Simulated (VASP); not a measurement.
## Band-structure run, with input and output: MnS (part 1 of 2)

The run: band-structure run of MnS (I-4m2, 4 atoms in the cell). Method and program: Kohn-Sham DFT of a periodic cell, LDA, VASP PAW LDA potentials, recommended, spin-polarised (VASP 6.6.1).

The structure derives from an entry of the Crystallography Open Database.

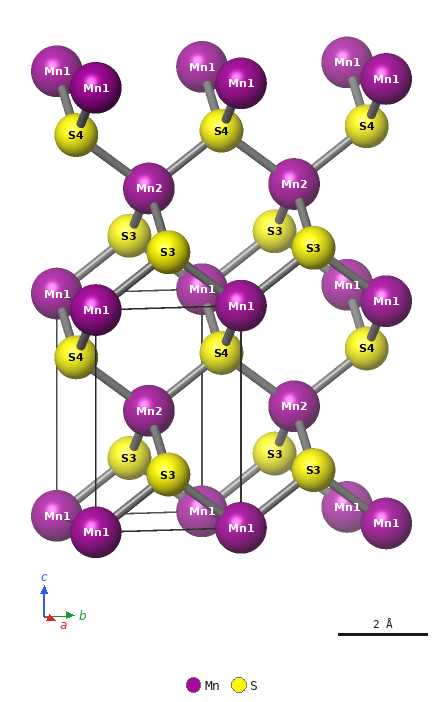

Figure 1. The structure (ball-and-stick view of the cell of the calculation, repeated 1 × 2 × 2, seen slightly off an axis; atoms are numbered from 1 in the order of the input).

## INCAR
```
PREC = Accurate
ENCUT = 520
EDIFF = 1E-7
ISMEAR = 0
SIGMA = 0.02
LREAL = False
LASPH = True
NELM = 120
ALGO = Fast
ISIF = 2
LWAVE = False
LCHARG = False
ISPIN = 2
MAGMOM = 5 -5 0 0
LORBIT = 11
LMAXMIX = 4
NBANDS = 31
```

## KPOINTS
```
regular mesh
0
Gamma
  8 8 6
```

## KPOINTS_OPT
```
path GXMGZRAZ,XR,MA
15
line-mode
reciprocal
 0.0000000000  0.0000000000  0.0000000000  G
 0.0000000000  0.5000000000  0.0000000000  X

 0.0000000000  0.5000000000  0.0000000000  X
 0.5000000000  0.5000000000  0.0000000000  M

 0.5000000000  0.5000000000  0.0000000000  M
 0.0000000000  0.0000000000  0.0000000000  G

 0.0000000000  0.0000000000  0.0000000000  G
 0.0000000000  0.0000000000  0.5000000000  Z

 0.0000000000  0.0000000000  0.5000000000  Z
 0.0000000000  0.5000000000  0.5000000000  R

 0.0000000000  0.5000000000  0.5000000000  R
 0.5000000000  0.5000000000  0.5000000000  A

 0.5000000000  0.5000000000  0.5000000000  A
 0.0000000000  0.0000000000  0.5000000000  Z

 0.0000000000  0.5000000000  0.0000000000  X
 0.0000000000  0.5000000000  0.5000000000  R

 0.5000000000  0.5000000000  0.0000000000  M
 0.5000000000  0.5000000000  0.5000000000  A
```

## POSCAR
```
MnS                                     
1.0
    0.0000000000      2.3920880955     -2.3920880955
    0.0000000000      2.3920880955      2.3920880955
    5.0348682020      0.0000000000      0.0000000000
  Mn              S             
     2     2
Direct
     0.0000000000000000    0.0000000000000000    0.0000000000000000
     0.5000000000000000    0.5000000000000000    0.5000000000000000
     0.0000000000000000    0.5000000000000000    0.2500000000000000
     0.5000000000000000    0.0000000000000000    0.7500000000000000
```

Run on 1 thread of AMD EPYC (Zen 3), 64 GiB of memory available, shared host.

Launch command:
```bash
cat potpaw_LDA.64/Mn_pv/POTCAR potpaw_LDA.64/S/POTCAR > POTCAR
mpirun -np 1 vasp_std > vasp.out
```

## OSZICAR
```
N       E                     dE             d eps       ncg     rms          rms(c)
DAV:   1     0.415533160034E+03    0.41553E+03   -0.20649E+04  7608   0.140E+03
DAV:   2    -0.290683775221E+01   -0.41844E+03   -0.39918E+03  7608   0.413E+02
DAV:   3    -0.312773660641E+02   -0.28371E+02   -0.27957E+02  8588   0.117E+02
DAV:   4    -0.318466775511E+02   -0.56931E+00   -0.56820E+00  8465   0.170E+01
DAV:   5    -0.318573627704E+02   -0.10685E-01   -0.10684E-01  8842   0.246E+00    0.309E+01
RMM:   6    -0.313303597792E+02    0.52700E+00   -0.17944E+01  8505   0.282E+01    0.150E+01
RMM:   7    -0.309607493733E+02    0.36961E+00   -0.41395E+00  7871   0.148E+01    0.107E+01
RMM:   8    -0.309900254471E+02   -0.29276E-01   -0.37431E-01  9369   0.328E+00    0.420E+00
RMM:   9    -0.310857237431E+02   -0.95698E-01   -0.16221E-01  9194   0.199E+00    0.250E+00
RMM:  10    -0.311310566547E+02   -0.45333E-01   -0.57892E-02  9733   0.116E+00    0.197E+00
RMM:  11    -0.311717413703E+02   -0.40685E-01   -0.40604E-02  9593   0.115E+00    0.999E-01
RMM:  12    -0.311854844776E+02   -0.13743E-01   -0.20406E-02  9362   0.792E-01    0.455E-01
RMM:  13    -0.311891004129E+02   -0.36159E-02   -0.75254E-03  9623   0.404E-01    0.402E-01
RMM:  14    -0.311886135638E+02    0.48685E-03   -0.91127E-04 10344   0.188E-01    0.420E-01
RMM:  15    -0.311898626154E+02   -0.12491E-02   -0.55569E-04  9557   0.136E-01    0.408E-01
RMM:  16    -0.311909762202E+02   -0.11136E-02   -0.48757E-04  9537   0.111E-01    0.372E-01
RMM:  17    -0.311949996029E+02   -0.40234E-02   -0.95984E-03 14166   0.539E-01    0.280E-01
RMM:  18    -0.311949412277E+02    0.58375E-04   -0.50888E-04 10622   0.136E-01    0.276E-01
RMM:  19    -0.311944125925E+02    0.52864E-03   -0.37352E-04  9717   0.122E-01    0.134E-01
RMM:  20    -0.311942822541E+02    0.13034E-03   -0.18527E-04  8929   0.853E-02    0.612E-02
RMM:  21    -0.311942852176E+02   -0.29635E-05   -0.38045E-05  8944   0.425E-02    0.304E-02
RMM:  22    -0.311942861742E+02   -0.95660E-06   -0.18510E-05  8943   0.259E-02    0.217E-02
RMM:  23    -0.311942831429E+02    0.30313E-05   -0.15976E-05  8915   0.269E-02    0.121E-02
RMM:  24    -0.311942857231E+02   -0.25803E-05   -0.30029E-06  9188   0.124E-02    0.513E-03
RMM:  25    -0.311942860162E+02   -0.29307E-06   -0.20188E-06  8973   0.855E-03    0.249E-03
RMM:  26    -0.311942860791E+02   -0.62845E-07   -0.48311E-07  7763   0.419E-03
   1 F= -.31194286E+02 E0= -.31193992E+02  d E =-.589006E-03  mag=     0.0000
       N       E                     dE             ncg
DAV:   1     0.210994256786E+04   -0.42705E+05     7528
DAV:   2    -0.222392645503E+05   -0.24349E+05     7594
DAV:   3    -0.237854639504E+05   -0.15462E+04     8610
DAV:   4    -0.238149698944E+05   -0.29506E+02     8567
DAV:   5    -0.238154823474E+05   -0.51245E+00     8853
DAV:   6    -0.238154979289E+05   -0.15581E-01     8730
DAV:   7    -0.238154985765E+05   -0.64759E-03     8823
DAV:   8    -0.238154986082E+05   -0.31749E-04     8682
DAV:   9    -0.238154986100E+05   -0.17480E-05     7504
DAV:  10    -0.238154986101E+05   -0.89629E-07     5932
       N       E                     dE             ncg
DAV:   1     0.195359166035E+04   -0.66963E+05     7544
DAV:   2    -0.222477484047E+05   -0.24201E+05     7643
DAV:   3    -0.237952431129E+05   -0.15475E+04     8504
DAV:   4    -0.238246447875E+05   -0.29402E+02     8378
DAV:   5    -0.238251644806E+05   -0.51969E+00     8646
DAV:   6    -0.238251803032E+05   -0.15823E-01     8529
DAV:   7    -0.238251809422E+05   -0.63901E-03     8574
DAV:   8    -0.238251809727E+05   -0.30526E-04     8399
DAV:   9    -0.238251809744E+05   -0.16453E-05     7241
DAV:  10    -0.238251809745E+05   -0.85773E-07     5428
       N       E                     dE             ncg
DAV:   1     0.570248342415E+05   -0.23415E+05     1884
DAV:   2     0.510041971453E+05   -0.60206E+04     1951
DAV:   3     0.506264081345E+05   -0.37779E+03     2133
DAV:   4     0.506200160899E+05   -0.63920E+01     2154
DAV:   5     0.506199113360E+05   -0.10475E+00     2203
DAV:   6     0.506199084614E+05   -0.28747E-02     2175
DAV:   7     0.506199083573E+05   -0.10405E-03     2169
DAV:   8     0.506199083530E+05   -0.43084E-05     2174
DAV:   9     0.506199083528E+05   -0.19887E-06     1658
DAV:  10     0.506199083528E+05   -0.11947E-07     1469
```

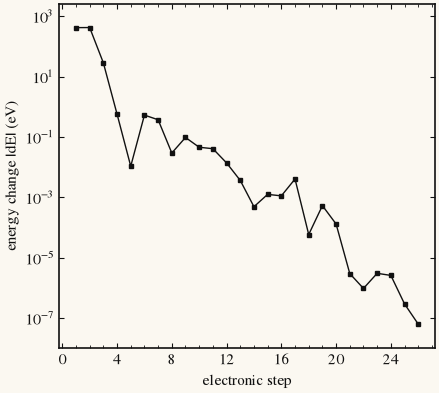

Figure 2. Convergence of the self-consistent field: energy change |dE| against the electronic step. It takes 26 electronic steps. The density is held fixed in the first few steps, and dE rises again when its update begins.

## Parts of OUTCAR
```
PREC = Accurate
   ENCUT = 520
   EDIFF = 1E-7
   ISMEAR = 0
   LREAL = False
   LASPH = True
   NELM = 120
   ISIF = 2
   ISPIN = 2
   LORBIT = 11

 ion  position               nearest neighbor table
   1  0.000  0.000  0.000-   3 2.11   4 2.11   3 2.11   4 2.11
   2  0.500  0.500  0.500-   3 2.11   4 2.11   4 2.11   3 2.11
   3  0.000  0.500  0.250-   1 2.11   2 2.11   1 2.11   2 2.11
   4  0.500  0.000  0.750-   1 2.11   2 2.11   2 2.11   1 2.11

  LATTYP: Found a simple tetragonal cell.
 ALAT       =     3.3829234270
 C/A-ratio  =     1.4883187014

  Lattice vectors:

 A1 = (   0.0000000000,   2.3920880955,  -2.3920880955)
 A2 = (   0.0000000000,   2.3920880955,   2.3920880955)
 A3 = (   5.0348682020,   0.0000000000,   0.0000000000)

Analysis of symmetry for initial positions (statically):
=====================================================================
 Subroutine PRICEL returns following result:

  LATTYP: Found a body centered tetragonal cell.
 ALAT       =     3.3829234270
 C/A-ratio  =     1.4883187014

  Lattice vectors:

 A1 = (  -2.5174341010,   0.0000000000,  -2.3920880955)
 A2 = (  -2.5174341010,   0.0000000000,   2.3920880955)
 A3 = (   2.5174341010,   2.3920880955,   0.0000000000)

   2 primitive cells build up your supercell.

 Routine SETGRP: Setting up the symmetry group for a
 simple tetragonal supercell.

 Subroutine GETGRP returns: Found  8 space group operations
 (whereof  8 operations were pure point group operations)
 out of a pool of 16 trial point group operations.

The static configuration has the point symmetry D_2d.

Analysis of symmetry for dynamics (positions and initial velocities):
=====================================================================
 Subroutine PRICEL returns following result:

  LATTYP: Found a body centered tetragonal cell.
 ALAT       =     3.3829234270
 C/A-ratio  =     1.4883187014

  Lattice vectors:

 A1 = (  -2.5174341010,   0.0000000000,  -2.3920880955)
 A2 = (  -2.5174341010,   0.0000000000,   2.3920880955)
 A3 = (   2.5174341010,   2.3920880955,   0.0000000000)

   2 primitive cells build up your supercell.

 Routine SETGRP: Setting up the symmetry group for a
 simple tetragonal supercell.

 Subroutine GETGRP returns: Found  8 space group operations
 (whereof  8 operations were pure point group operations)
 out of a pool of 16 trial point group operations.

The dynamic configuration has the point symmetry D_2d.

Analysis of structural, dynamic, and magnetic symmetry:
=====================================================================
 Subroutine PRICEL returns following result:

  LATTYP: Found a body centered tetragonal cell.
 ALAT       =     3.3829234270
 C/A-ratio  =     1.4883187014

  Lattice vectors:

 A1 = (  -2.5174341010,   0.0000000000,  -2.3920880955)
 A2 = (  -2.5174341010,   0.0000000000,   2.3920880955)
 A3 = (   2.5174341010,   2.3920880955,   0.0000000000)

   2 primitive cells build up your supercell.

 Routine SETGRP: Setting up the symmetry group for a
 simple tetragonal supercell.

 Subroutine GETGRP returns: Found  8 space group operations
 (whereof  8 operations were pure point group operations)
 out of a pool of 16 trial point group operations.

The overall configuration has the point symmetry D_2d.

 Subroutine INISYM returns: Found  8 space group operations
 (whereof  8 operations are pure point group operations),
 and found     2 'primitive' translations

----------------------------------------------------------------------------------------

                                     Primitive cell

  volume of cell :      28.8099

  direct lattice vectors                    reciprocal lattice vectors
    -2.517434101  0.000000000 -2.392088096    -0.198614931  0.209022402 -0.209022402
    -2.517434101  0.000000000  2.392088096    -0.198614931  0.209022402  0.209022402
     2.517434101  2.392088096  0.000000000     0.000000000  0.418044804  0.000000000

  length of vectors
     3.472687707  3.472687707  3.472687707     0.356130061  0.356130061  0.418044804

  position of ions in fractional coordinates (direct lattice)
     0.000000000  0.000000000  0.000000000
     0.750000000  0.250000000  0.500000000

  ion indices of the primitive-cell ions
   primitive index   ion index
                 1           1
                 2           3

----------------------------------------------------------------------------------------

 KPOINTS: regular mesh

Automatic generation of k-mesh.
 Grid dimensions read from file:
 generate k-points for:    8    8    6

 Generating k-lattice:

  Cartesian coordinates                     Fractional coordinates (reciprocal lattice)
     0.000000000  0.026127800 -0.026127800     0.125000000  0.000000000  0.000000000
     0.000000000  0.026127800  0.026127800     0.000000000  0.125000000  0.000000000
     0.033102488  0.000000000  0.000000000     0.000000000  0.000000000  0.166666667

  Length of vectors
     0.036950290  0.036950290  0.033102488

  Shift w.r.t. Gamma in fractional coordinates (k-lattice)
     0.000000000  0.000000000  0.000000000

 Subroutine IBZKPT returns following result:
 ===========================================

 Found     60 irreducible k-points:

 Following reciprocal coordinates:
            Coordinates               Weight
  0.000000  0.000000  0.000000      1.000000
  0.125000  0.000000  0.000000      4.000000
  0.250000  0.000000  0.000000      4.000000
  0.375000  0.000000  0.000000      4.000000
  0.500000  0.000000  0.000000      2.000000
  0.125000  0.125000  0.000000      4.000000
  0.250000  0.125000  0.000000      8.000000
  0.375000  0.125000  0.000000      8.000000
  0.500000  0.125000  0.000000      4.000000
  0.250000  0.250000  0.000000      4.000000
  0.375000  0.250000  0.000000      8.000000
  0.500000  0.250000  0.000000      4.000000
  0.375000  0.375000  0.000000      4.000000
  0.500000  0.375000  0.000000      4.000000
  0.500000  0.500000  0.000000      1.000000
  0.000000  0.000000  0.166667      2.000000
  0.125000  0.000000  0.166667      8.000000
  0.250000  0.000000  0.166667      8.000000
  0.375000  0.000000  0.166667      8.000000
  0.500000  0.000000  0.166667      4.000000
  0.125000  0.125000  0.166667      8.000000
  0.250000  0.125000  0.166667     16.000000
  0.375000  0.125000  0.166667     16.000000
  0.500000  0.125000  0.166667      8.000000
 [... further k-points ...]
   k-points           NKPTS =     60   k-points in BZ     NKDIM =     60   number of bands    NBANDS=     31
   number of dos      NEDOS =    301   number of ions     NIONS =      4
   total plane-waves  NPLWV =  31360
   dimension x,y,z NGX =    28 NGY =   28 NGZ =   40
   dimension x,y,z NGXF=    56 NGYF=   56 NGZF=   80
   ions per type =               2   2
   NGX,Y,Z   is equivalent  to a cutoff of  13.76, 13.76, 13.21 a.u.
   NGXF,Y,Z  is equivalent  to a cutoff of  27.52, 27.52, 26.42 a.u.
 SYSTEM =  unknown system
   PREC   = accura    normal or accurate (medium, high low for compatibility)
   ISTART =      0    job   : 0-new  1-cont  2-samecut
   ICHARG =      2    charge: 1-file 2-atom 10-const
   ISPIN  =      2    spin polarized calculation?
   LNONCOLLINEAR =      F non collinear calculations
   LSORBIT =      F    spin-orbit coupling
   LASPH  =      T    aspherical Exc in radial PAW
   ENCUT  =  520.0 eV  38.22 Ry    6.18 a.u.   6.29  6.29  9.36*2*pi/ulx,y,z
   NELM   =    120;   NELMIN=  2; NELMDL= -5     # of ELM steps
   EDIFF  = 0.1E-06   stopping-criterion for ELM
   LREAL  =      F    real-space projection
   EDIFFG = 0.1E-05   stopping-criterion for IOM
   NSW    =      0    number of steps for IOM
   IBRION =     -1    ionic relax: 0-MD 1-quasi-New 2-CG
   NFREE  =      0    steps in history (QN), initial steepest desc. (CG)
   ISIF   =      2    stress and relaxation
   ISYM   =      2    0-nonsym 1-usesym 2-fastsym
   POTIM  = 0.5000    time-step for ionic-motion
   TEBEG  =    0.0;   TEEND  =   0.0 temperature during run
   PSTRESS=    0.0 pullay stress
   NELECT =      38.0000    total number of electrons
   NUPDOWN=      -1.0000    fix difference up-down
   EMIN   =  10.00;   EMAX   =-10.00  energy-range for DOS
   EFERMI =   0.00;   METHOD = LEGACY
   ISMEAR =     0;   SIGMA  =   0.02  broadening in eV -4-tet -1-fermi 0-gaus
   EFERMI_NEDOS =   21; number of points for ismear=-14 and -15
   IALGO  =     68    algorithm
   IMIX   =      4    mixing-type and parameters
     AMIX     =   0.40;   BMIX     =  1.00
     AMIX_MAG =   1.60;   BMIX_MAG =  1.00
  volume/ion in A,a.u.               =      14.40        97.21
  Fermi-wavevector in a.u.,A,eV,Ry     =   1.424990  2.692841 27.627951  2.030597
  Thomas-Fermi vector in A             =   2.545422
   LORBIT       =     11    0 simple, 1 ext, 2 COOP (PROOUT), +10 PAW based schemes
   GGA     = CA    functional components
   LHFCALC =     F    Hartree Fock is set to
   AEXX    =    0.0000 exact exchange contribution
   IVDW    =     0    specifies the selected vdW correction
   LEPSILON=     F    determine dielectric tensor
   LRPA    =     F    only Hartree local field effects (RPA)
 spin polarized calculation
 RMM-DIIS sequential band-by-band and
 Gauss-broadening in eV      SIGMA  =   0.02
  energy-cutoff  :      520.00
  volume of cell :       57.62
 maximum number of plane-waves:      1574
 NGX is ok and might be reduce to    28
   NGX = 13   NGY = 13   NGZ = 19

 number of electron      38.0000001 magnetization       0.0000000

 number of electron      38.0000001 magnetization      -0.0000000

 Free energy of the ion-electron system (eV)
  ---------------------------------------------------
  ext. energy  EPLUGINS =         0.00000000
  ---------------------------------------------------
  free energy    TOTEN  =       -31.19428608 eV

  energy without entropy =      -31.19369707  energy(sigma->0) =      -31.19399158

 E-fermi :   7.7561     XC(G=0): -11.7995     alpha+bet :-14.2571

 val. band max:        7.7539434447   @ k =   0.1250   0.1250   0.1667
 cond. band min:       7.7739146591   @ k =   0.5000   0.3750   0.5000
 fundamental gap:      0.0199712145
 Fermi energy:         7.7560899139

 spin component 1
```

Run time: the LDA band structure behind this (4 atoms in its input) needed 8.2 min of wall time on one MPI rank of AMD EPYC 7R13 (Zen 3). The machine was shared, so the time is rough.
